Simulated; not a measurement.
**C2H8AlNS: one molecule under many settings**

Aim: run C2H8AlNS under a spread of inputs, and see what each costs and gives.

Program: an electronic-structure code, Gaussian basis. Level of theory: the settings change from run to run. These are calculated values, not measurements.

### 1 The relaxed structure

The structure was relaxed beforehand with PBE0-D4 in a triple-zeta def2 set.

13 atoms, charge 0, spin multiplicity 1.

Atoms are counted from 1 here; the program's logs count them from 0.

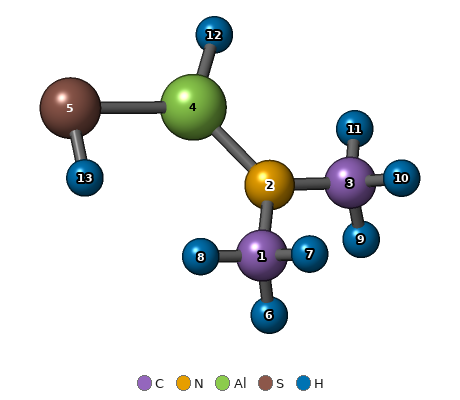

The structure; carbon purple, nitrogen amber, aluminium green, sulfur brown, hydrogen blue; atoms are numbered from 1 in the order of the file.

### 2 B97/def2-SVP

Options: a point charge of 2.00 e beside it, the search for lower states set to off.

Input file in.yaml:

```yaml
crystal:
  periodic: [false, false, false]
  atoms:
    - {symbol: C, position_ang: [-0.112269, 0.715030, 1.140433]}
    - {symbol: N, position_ang: [0.111013, -0.200965, 0.051649]}
    - {symbol: C, position_ang: [0.801007, -1.396266, 0.480238]}
    - {symbol: Al, position_ang: [-0.362701, 0.018283, -1.640297]}
    - {symbol: S, position_ang: [-1.407672, 1.811901, -2.336748]}
    - {symbol: H, position_ang: [-0.719629, 0.257907, 1.934522]}
    - {symbol: H, position_ang: [0.833977, 1.036196, 1.598584]}
    - {symbol: H, position_ang: [-0.634981, 1.612479, 0.802745]}
    - {symbol: H, position_ang: [0.229601, -1.939043, 1.246519]}
    - {symbol: H, position_ang: [1.784767, -1.161712, 0.910948]}
    - {symbol: H, position_ang: [0.959453, -2.076260, -0.360680]}
    - {symbol: H, position_ang: [-0.023004, -1.113584, -2.683246]}
    - {symbol: H, position_ang: [-1.439265, 2.401435, -1.129868]}
basis:
  gaussian: {orbitals: def2-SVP, point_charges: [{charge: 2.00, position_ang: [6.662, 0.509, -0.056]}]}
hamiltonian: {xc: {name: B97}}
scf: {lower_state_search: off}
output: {forces: true}
```

Started as:

```bash
> dft run in.yaml --threads 2 --pin off --events-out ev --progress --plain --max-ram 32768MiB --backend cpu
```

Standard output:

```text
Functional definition: B97
  name "B97"
  cite "Becke, J. Chem. Phys. 107, 8554 (1997) doi:10.1063/1.475007"
  parameter cx = 0.1943
  parameter cx0 = 0.8094
  parameter cx1 = 0.5073
  parameter cx2 = 0.7481
  parameter css0 = 0.1737
  parameter css1 = 2.3487
  parameter css2 = -2.4868
  parameter cos0 = 0.9454
  parameter cos1 = 0.7471
  parameter cos2 = -4.5961
  exchange = spin_sum(e_x_unif_s*poly(b97_u_x, cx0, cx1, cx2)) + cx*exact_x
  correlation = spin_sum(e_c_pw_same_spin*poly(b97_u_same, css0, css1, css2))
      + integral(e_c_pw_opposite_spin*poly(b97_u_opposite, cos0, cos1, cos2))
these checks for a lower state are left out or cut short: stability, starts, cluster_reference, orbital_swaps, neighbouring_geometries, increment
1171 factors; integrals over basis functions are off by at most 1.3e-3 eV
mean field evaluation 1: about -21108.7533 eV, gradient 5.6e1 eV
mean field evaluation 2: about -21088.2728 eV, gradient 1.0e2 eV
mean field evaluation 4: about -21116.5109 eV, gradient 5.3e0 eV
mean field evaluation 8: about -21116.7715 eV, gradient 1.6e-1 eV
mean field evaluation 16: about -21116.7716 eV, gradient 1.6e-5 eV
mean field -21116.77161332 eV, -776.0270433278 hartree, gradient 4.9e-6 eV, S^2 0.000000; 0 other end points of the search recorded, 0 dependent functions left out
the calculation of the forces begins
reference -21116.77163920 eV, -776.0270442788 hartree; 28, 28 occupied and 90, 90 virtual orbitals, 1171 factors
Total energy: -21116.77163920 eV, -776.0270442788 hartree
Atom 0 at    -0.112269     0.715030     1.140433 Å, force    -0.206620    -0.060613    -0.056817 eV/Å
Atom 1 at     0.111013    -0.200965     0.051649 Å, force     0.471110    -0.077064     0.227360 eV/Å
Atom 2 at     0.801007    -1.396266     0.480238 Å, force    -0.402928     0.072391    -0.205028 eV/Å
Atom 3 at    -0.362701     0.018283    -1.640297 Å, force    -0.553382     0.031378    -0.689466 eV/Å
Atom 4 at    -1.407672     1.811901    -2.336748 Å, force     0.096403    -0.044778    -0.275792 eV/Å
Atom 5 at    -0.719629     0.257907     1.934522 Å, force    -0.155717    -0.070686     0.264102 eV/Å
Atom 6 at     0.833977     1.036196     1.598584 Å, force     0.367768     0.164419     0.250896 eV/Å
Atom 7 at    -0.634981     1.612479     0.802745 Å, force    -0.162136     0.280683    -0.055339 eV/Å
Atom 8 at     0.229601    -1.939043     1.246519 Å, force    -0.059508    -0.205010     0.251473 eV/Å
Atom 9 at     1.784767    -1.161712     0.910948 Å, force     0.528301     0.065243     0.302222 eV/Å
Atom 10 at     0.959453    -2.076260    -0.360680 Å, force     0.038521    -0.283174    -0.249109 eV/Å
Atom 11 at    -0.023004    -1.113584    -2.683246 Å, force     0.155942    -0.042708     0.001017 eV/Å
Atom 12 at    -1.439265     2.401435    -1.129868 Å, force    -0.080527     0.178788     0.244191 eV/Å
Dipole moment:    -0.217599    -0.043526     0.386705 e Å
Checks for a lower state left out: stability, starts, cluster_reference, orbital_swaps, neighbouring_geometries, increment
```

Wall time 4.3 s (2 threads of AMD EPYC 7R13, shared host); peak memory 0.57 GiB.

Largest force 0.885 eV/Å, dipole 2.14 D.

### 3 RPBE/def2-SVP

Options: multiplicity 3, restricted open-shell orbitals, atoms shaken by 0.03 Å, D3(BJ) dispersion.

Input file in.yaml:

```yaml
crystal:
  periodic: [false, false, false]
  atoms:
    - {symbol: C, position_ang: [-0.135927, 0.712777, 1.094481]}
    - {symbol: N, position_ang: [0.109924, -0.230485, 0.041119]}
    - {symbol: C, position_ang: [0.785598, -1.448833, 0.523045]}
    - {symbol: Al, position_ang: [-0.356206, 0.090557, -1.637802]}
    - {symbol: S, position_ang: [-1.358565, 1.883426, -2.373732]}
    - {symbol: H, position_ang: [-0.701737, 0.239886, 1.932624]}
    - {symbol: H, position_ang: [0.898990, 1.041874, 1.582673]}
    - {symbol: H, position_ang: [-0.658587, 1.603761, 0.827227]}
    - {symbol: H, position_ang: [0.191660, -1.989065, 1.323492]}
    - {symbol: H, position_ang: [1.830579, -1.164268, 0.896592]}
    - {symbol: H, position_ang: [0.986991, -2.078895, -0.347238]}
    - {symbol: H, position_ang: [-0.030022, -1.161890, -2.725434]}
    - {symbol: H, position_ang: [-1.397316, 2.380809, -1.099860]}
basis:
  gaussian: {orbitals: def2-SVP}
magnetization: {spin_polarized: false, initial_magnetization: 2}
hamiltonian: {xc: {name: RPBE}, dispersion: d3bj}
output: {forces: true}
```

Same command.

Standard output:

```text
Functional definition: RPBE
  name "RPBE"
  cite "Hammer, Hansen & Nørskov, Phys. Rev. B 59, 7413 (1999) doi:10.1103/PhysRevB.59.7413"
  cite "Perdew, Burke & Ernzerhof, Phys. Rev. Lett. 77, 3865 (1996) doi:10.1103/PhysRevLett.77.3865"
  parameter kappa = 0.804
  parameter beta = 0.06672455060314922
  exchange = rpbe_x(kappa = kappa, mu = beta*pi^2/3)
  correlation = pbe_c(beta = beta)
1350 factors; their error is unknown
mean field evaluation 1: about -21096.8958 eV, gradient 7.2e1 eV
mean field evaluation 2: about -20898.8685 eV, gradient 2.1e2 eV
mean field evaluation 4: about -21107.9718 eV, gradient 4.5e1 eV
mean field evaluation 8: about -21114.1178 eV, gradient 3.6e0 eV
mean field evaluation 16: about -21114.1657 eV, gradient 1.6e0 eV
mean field evaluation 32: about -21114.1124 eV, gradient 5.7e-6 eV
mean field evaluation 64: about -21114.0833 eV, gradient 2.0e0 eV
mean field evaluation 96: about -21113.9084 eV, gradient 5.8e0 eV
mean field -21114.11240390 eV, -775.9293191839 hartree, gradient 5.7e-6 eV, S^2 2.000000; 10 other end points of the search recorded, 0 dependent functions left out
the calculation of the forces begins
reference -21114.11244661 eV, -775.9293207534 hartree; 29, 27 occupied and 89, 91 virtual orbitals, 1350 factors
Total energy: -21115.68259807 eV, -775.9870227555 hartree
Atom 0 at    -0.135927     0.712777     1.094481 Å, force     2.218333    -0.827126     1.590322 eV/Å
Atom 1 at     0.109924    -0.230485     0.041119 Å, force     0.733649    -0.678808     4.387111 eV/Å
Atom 2 at     0.785598    -1.448833     0.523045 Å, force     0.356888     0.997893    -0.297152 eV/Å
Atom 3 at    -0.356206     0.090557    -1.637802 Å, force     0.569299    -1.954226    -4.229692 eV/Å
Atom 4 at    -1.358565     1.883426    -2.373732 Å, force    -0.702287     1.220898     0.075112 eV/Å
Atom 5 at    -0.701737     0.239886     1.932624 Å, force     0.048991    -0.060592     0.003607 eV/Å
Atom 6 at     0.898990     1.041874     1.582673 Å, force    -1.466773    -0.412400    -0.699594 eV/Å
Atom 7 at    -0.658587     1.603761     0.827227 Å, force    -0.630410     1.063337    -0.790322 eV/Å
Atom 8 at     0.191660    -1.989065     1.323492 Å, force     0.393930     0.406355    -0.459020 eV/Å
Atom 9 at     1.830579    -1.164268     0.896592 Å, force    -0.895565    -0.143299     0.098037 eV/Å
Atom 10 at     0.986991    -2.078895    -0.347238 Å, force    -0.221593    -0.507819    -0.280866 eV/Å
Atom 11 at    -0.030022    -1.161890    -2.725434 Å, force    -0.283486     0.705211     0.755853 eV/Å
Atom 12 at    -1.397316     2.380809    -1.099860 Å, force    -0.120975     0.190578    -0.153395 eV/Å
Dipole moment:     0.113326     0.091576     1.316530 e Å
```

Run time: 17 s. Hardware: 2 threads of AMD EPYC 7R13, shared host; peak memory 0.57 GiB.

Largest force 4.694 eV/Å, dipole 6.36 D.

### 4 wB97X/def2-mTZVPP

Options: atoms shaken by 0.08 Å.

Input file in.yaml:

```yaml
crystal:
  periodic: [false, false, false]
  atoms:
    - {symbol: C, position_ang: [-0.061765, 0.731780, 1.120246]}
    - {symbol: N, position_ang: [0.120130, -0.397715, 0.043756]}
    - {symbol: C, position_ang: [0.875710, -1.465076, 0.558446]}
    - {symbol: Al, position_ang: [-0.427895, -0.127440, -1.487294]}
    - {symbol: S, position_ang: [-1.376084, 1.890794, -2.519445]}
    - {symbol: H, position_ang: [-0.704895, 0.165933, 1.973809]}
    - {symbol: H, position_ang: [0.874105, 1.054502, 1.438306]}
    - {symbol: H, position_ang: [-0.663239, 1.619876, 0.797974]}
    - {symbol: H, position_ang: [0.411977, -1.929165, 1.209795]}
    - {symbol: H, position_ang: [1.868857, -1.258756, 0.914858]}
    - {symbol: H, position_ang: [0.924731, -2.044787, -0.453418]}
    - {symbol: H, position_ang: [-0.008395, -1.047855, -2.487151]}
    - {symbol: H, position_ang: [-1.511850, 2.448229, -0.998725]}
basis:
  gaussian: {orbitals: def2-mTZVPP}
hamiltonian: {xc: {name: wB97X}}
output: {forces: true}
```

The command is unchanged.

Standard output:

```text
Functional definition: wB97X
  name "wB97X"
  cite "Chai & Head-Gordon, J. Chem. Phys. 128, 084106 (2008) doi:10.1063/1.2834918"
  cite "Becke, J. Chem. Phys. 107, 8554 (1997) doi:10.1063/1.475007"
  parameter omega = 0.3/bohr
  parameter cx = 0.157706
  parameter cx1 = 0.726479
  parameter cx2 = 1.04760
  parameter cx3 = -5.70635
  parameter cx4 = 13.2794
  parameter css1 = -4.33879
  parameter css2 = 18.2308
  parameter css3 = -31.7430
  parameter css4 = 17.2901
  parameter cos1 = 2.37031
  parameter cos2 = -11.3995
  parameter cos3 = 6.58405
  parameter cos4 = -3.78132
  # The coefficients of nought are those of the uniform gas.
  exchange = spin_sum(e_x_unif_sr(omega)*poly(b97_u_x, 1 - cx, cx1, cx2, cx3, cx4)) + cx*exact_x_sr(omega)
      + exact_x_lr(omega)
  correlation = spin_sum(e_c_pw_same_spin*poly(b97_u_same, 1, css1, css2, css3, css4))
      + integral(e_c_pw_opposite_spin*poly(b97_u_opposite, 1, cos1, cos2, cos3, cos4))
1386 factors; integrals over basis functions are off by at most 1.0e-3 eV
348 factors; integrals over basis functions are off by at most 9.4e-6 eV
mean field evaluation 1: about -21119.6296 eV, gradient 5.2e1 eV
mean field evaluation 2: about -21119.5715 eV, gradient 5.4e1 eV
mean field evaluation 4: about -21125.5161 eV, gradient 2.4e0 eV
mean field evaluation 8: about -21125.6806 eV, gradient 1.4e-1 eV
mean field evaluation 16: about -21125.6807 eV, gradient 1.3e-4 eV
mean field -21125.68067258 eV, -776.3544452166 hartree, gradient 1.7e-5 eV, S^2 0.000000; 0 other end points of the search recorded, 0 dependent functions left out
the calculation of the forces begins
reference -21125.68063632 eV, -776.3544438840 hartree; 28, 28 occupied and 123, 123 virtual orbitals, 1386 factors
Total energy: -21125.68063632 eV, -776.3544438840 hartree
Atom 0 at    -0.061765     0.731780     1.120246 Å, force    -3.754030    -3.436708    -0.189172 eV/Å
Atom 1 at     0.120130    -0.397715     0.043756 Å, force     0.012118     4.536487     5.090151 eV/Å
Atom 2 at     0.875710    -1.465076     0.558446 Å, force     4.034326     2.163046    -9.018027 eV/Å
Atom 3 at    -0.427895    -0.127440    -1.487294 Å, force    -2.171488     3.796780    -3.108337 eV/Å
Atom 4 at    -1.376084     1.890794    -2.519445 Å, force     0.421923    -0.490531     4.999957 eV/Å
Atom 5 at    -0.704895     0.165933     1.973809 Å, force     1.713547     1.726459    -1.512590 eV/Å
Atom 6 at     0.874105     1.054502     1.438306 Å, force     1.737946     0.490713     0.855326 eV/Å
Atom 7 at    -0.663239     1.619876     0.797974 Å, force     0.466408    -0.904050    -0.085346 eV/Å
Atom 8 at     0.411977    -1.929165     1.209795 Å, force    -4.665461    -4.997262     6.506996 eV/Å
Atom 9 at     1.868857    -1.258756     0.914858 Å, force     0.681554     0.556375    -0.033125 eV/Å
Atom 10 at     0.924731    -2.044787    -0.453418 Å, force     0.703962    -0.314492     2.264872 eV/Å
Atom 11 at    -0.008395    -1.047855    -2.487151 Å, force     0.607806    -2.037089    -2.047132 eV/Å
Atom 12 at    -1.511850     2.448229    -0.998725 Å, force     0.211387    -1.089729    -3.723573 eV/Å
Dipole moment:     0.189782    -0.304178     0.711083 e Å
```

Run time: 15 s. Hardware: 2 threads of AMD EPYC 7R13, shared host; peak memory 0.57 GiB.

Largest force 10.113 eV/Å, dipole 3.83 D.

### 5 BHLYP/6-31++G**

Set apart from the defaults: a grid of angular degree 23, D3(BJ) dispersion.

Input file in.yaml:

```yaml
crystal:
  periodic: [false, false, false]
  atoms:
    - {symbol: C, position_ang: [-0.112269, 0.715030, 1.140433]}
    - {symbol: N, position_ang: [0.111013, -0.200965, 0.051649]}
    - {symbol: C, position_ang: [0.801007, -1.396266, 0.480238]}
    - {symbol: Al, position_ang: [-0.362701, 0.018283, -1.640297]}
    - {symbol: S, position_ang: [-1.407672, 1.811901, -2.336748]}
    - {symbol: H, position_ang: [-0.719629, 0.257907, 1.934522]}
    - {symbol: H, position_ang: [0.833977, 1.036196, 1.598584]}
    - {symbol: H, position_ang: [-0.634981, 1.612479, 0.802745]}
    - {symbol: H, position_ang: [0.229601, -1.939043, 1.246519]}
    - {symbol: H, position_ang: [1.784767, -1.161712, 0.910948]}
    - {symbol: H, position_ang: [0.959453, -2.076260, -0.360680]}
    - {symbol: H, position_ang: [-0.023004, -1.113584, -2.683246]}
    - {symbol: H, position_ang: [-1.439265, 2.401435, -1.129868]}
basis:
  gaussian: {orbitals: "6-31++G**", final_grid: {core_spheres: 8, valence_spheres: 7, degree: 23}}
hamiltonian: {xc: {name: BHLYP}, dispersion: d3bj}
```

Same command.

Standard output:

```text
Functional definition: BHLYP
  name "BHLYP"
  cite "Becke, J. Chem. Phys. 98, 1372 (1993) doi:10.1063/1.464304"
  cite "Becke, Phys. Rev. A 38, 3098 (1988) doi:10.1103/PhysRevA.38.3098"
  cite "Lee, Yang & Parr, Phys. Rev. B 37, 785 (1988) doi:10.1103/PhysRevB.37.785"
  parameter a = 0.5
  exchange = (1 - a)*b88_x + a*exact_x
  correlation = lyp_c
1716 factors; their error is unknown
mean field evaluation 1: about -21116.8611 eV, gradient 6.0e1 eV
mean field evaluation 2: about -21111.0463 eV, gradient 7.7e1 eV
mean field evaluation 4: about -21125.3320 eV, gradient 3.3e0 eV
mean field evaluation 8: about -21125.3624 eV, gradient 2.8e-2 eV
mean field evaluation 16: about -21125.6505 eV, gradient 1.2e-4 eV
mean field -21125.65045055 eV, -776.3533345777 hartree, gradient 3.2e-5 eV, S^2 0.000000; 0 other end points of the search recorded, 0 dependent functions left out
reference -21125.65071515 eV, -776.3533443015 hartree; 28, 28 occupied and 123, 123 virtual orbitals, 1716 factors
Total energy: -21126.06780216 eV, -776.3686719664 hartree
```

It took 4.5 s on 2 threads of AMD EPYC 7R13, shared host; peak memory 0.57 GiB.

### 6 wB97M-V/def2-mTZVP

This run has a grid of angular degree 23.

Changes to in.yaml since step 5:

```diff
@@ -17,3 +17,3 @@
 basis:
-  gaussian: {orbitals: "6-31++G**", final_grid: {core_spheres: 8, valence_spheres: 7, degree: 23}}
-hamiltonian: {xc: {name: BHLYP}, dispersion: d3bj}
+  gaussian: {orbitals: def2-mTZVP, final_grid: {core_spheres: 8, valence_spheres: 7, degree: 23}}
+hamiltonian: {xc: {name: wB97M-V}}
```

The command is unchanged.

Standard output:

```text
Functional definition: wB97M-V
  name "wB97M-V"
  cite "Mardirossian & Head-Gordon, J. Chem. Phys. 144, 214110 (2016) doi:10.1063/1.4952647"
  cite "Becke, J. Chem. Phys. 107, 8554 (1997) doi:10.1063/1.475007"
  cite "Vydrov & Van Voorhis, J. Chem. Phys. 133, 244103 (2010) doi:10.1063/1.3521275"
  # Of w^i u^j: cxij and so on, Table III.
  parameter omega = 0.3/bohr
  parameter cx = 0.15
  parameter cx01 = 1.007
  parameter cx10 = 0.259
  parameter css00 = 0.443
  parameter css04 = -1.437
  parameter css10 = -4.535
  parameter css20 = -3.390
  parameter css43 = 4.278
  parameter cos00 = 1.000
  parameter cos10 = 1.358
  parameter cos20 = 2.924
  parameter cos21 = -8.812
  parameter cos60 = -1.390
  parameter cos61 = 9.142
  parameter b = 6.0
  parameter c = 0.01
  gx(w, u) = 1 - cx + cx01*u + cx10*w
  gss(w, u) = css00 + css04*u^4 + css10*w + css20*w^2 + css43*w^4*u^3
  gos(w, u) = cos00 + cos10*w + (cos20 + cos21*u)*w^2 + (cos60 + cos61*u)*w^6
  exchange = spin_sum(e_x_unif_sr(omega)*gx(b97_w, b97_u_x)) + cx*exact_x_sr(omega) + exact_x_lr(omega)
  correlation = spin_sum(e_c_pw_mod_same_spin*gss(b97_w, b97_u_same))
      + integral(e_c_pw_mod_opposite_spin*gos(b97_w_opposite, b97_u_opposite)) + vv10(b, c)
1315 factors; their error is unknown
365 factors; integrals over basis functions are off by at most 6.7e-6 eV
mean field evaluation 1: about -21120.4730 eV, gradient 5.2e1 eV
mean field evaluation 2: about -21120.1797 eV, gradient 5.5e1 eV
mean field evaluation 4: about -21126.5362 eV, gradient 2.3e0 eV
mean field evaluation 8: about -21126.5593 eV, gradient 1.2e-1 eV
mean field evaluation 16: about -21126.5725 eV, gradient 2.2e-4 eV
mean field -21126.57245294 eV, -776.3872175403 hartree, gradient 7.3e-5 eV, S^2 0.000000; 0 other end points of the search recorded, 0 dependent functions left out
reference -21126.57250219 eV, -776.3872193503 hartree; 28, 28 occupied and 97, 97 virtual orbitals, 1315 factors
Total energy: -21126.57250219 eV, -776.3872193503 hartree
```

Wall time 7 s (2 threads of AMD EPYC 7R13, shared host); peak memory 0.57 GiB.

### 7 RPA/def2-TZVPP

Set apart from the defaults: multiplicity 3, atoms shaken by 0.15 Å.

Input file in.yaml:

```yaml
crystal:
  periodic: [false, false, false]
  atoms:
    - {symbol: C, position_ang: [-0.160015, 0.869852, 0.977504]}
    - {symbol: N, position_ang: [0.183489, 0.004928, 0.272774]}
    - {symbol: C, position_ang: [0.924087, -1.493605, 0.471928]}
    - {symbol: Al, position_ang: [-0.279106, 0.034911, -1.488953]}
    - {symbol: S, position_ang: [-1.256653, 2.019004, -2.299011]}
    - {symbol: H, position_ang: [-0.713853, 0.140152, 1.724639]}
    - {symbol: H, position_ang: [0.671730, 0.970107, 1.629068]}
    - {symbol: H, position_ang: [-0.821501, 1.653225, 0.732334]}
    - {symbol: H, position_ang: [0.310314, -1.985419, 1.143946]}
    - {symbol: H, position_ang: [1.846636, -0.952426, 0.913839]}
    - {symbol: H, position_ang: [0.839579, -2.265994, -0.285800]}
    - {symbol: H, position_ang: [0.192993, -1.492946, -2.797108]}
    - {symbol: H, position_ang: [-1.656522, 2.193636, -1.181385]}
basis:
  gaussian: {orbitals: def2-TZVPP}
magnetization: {spin_polarized: true, initial_magnetization: 2}
hamiltonian: {xc: {name: HF}}
correlation: {method: rpa}
```

Started as:

```bash
> dft run in.yaml --threads 2 --pin off --events-out ev --progress --plain --max-ram 32768MiB --backend cuda --devices 0, --max-vram 18GiB
```

Standard output:

```text
Functional definition: HF
  name "HF"
  cite "Fock, Z. Phys. 61, 126 (1930) doi:10.1007/BF01340294"
  parent pbe
  exchange = exact_x
  correlation = 0
1664 factors; integrals over basis functions are off by at most 1.1e-3 eV
mean field evaluation 1: about -21057.4113 eV, gradient 2.8e1 eV
mean field evaluation 2: about -21057.4188 eV, gradient 2.8e1 eV
mean field evaluation 4: about -21062.1143 eV, gradient 4.2e0 eV
mean field evaluation 8: about -21062.9207 eV, gradient 2.0e0 eV
mean field evaluation 16: about -21063.4306 eV, gradient 1.1e-1 eV
mean field evaluation 32: about -21062.7183 eV, gradient 2.8e0 eV
mean field evaluation 64: about -21063.1802 eV, gradient 1.6e0 eV
mean field -21063.43204806 eV, -774.0668504591 hartree, gradient 2.4e-6 eV, S^2 2.038527; 5 other end points of the search recorded, 0 dependent functions left out
13 core orbitals not correlated: weight in the atoms' cores, before any rotation towards them, 1.000 or more for the frozen orbitals, at most 0.000 for the correlated occupied ones
reference -21063.43204806 eV, -774.0668504591 hartree; 16, 14 occupied and 260, 262 virtual orbitals, 1664 factors
Total energy: -21090.37878185 eV, -775.0571246608 hartree
```

Wall time 16 s (1 × H100 (card shared with other runs) with 2 threads of AMD EPYC 7R13, shared host); peak host memory 1.3 GiB.

⟨S²⟩ 2.039.

(Continued in part 2 of 2.)
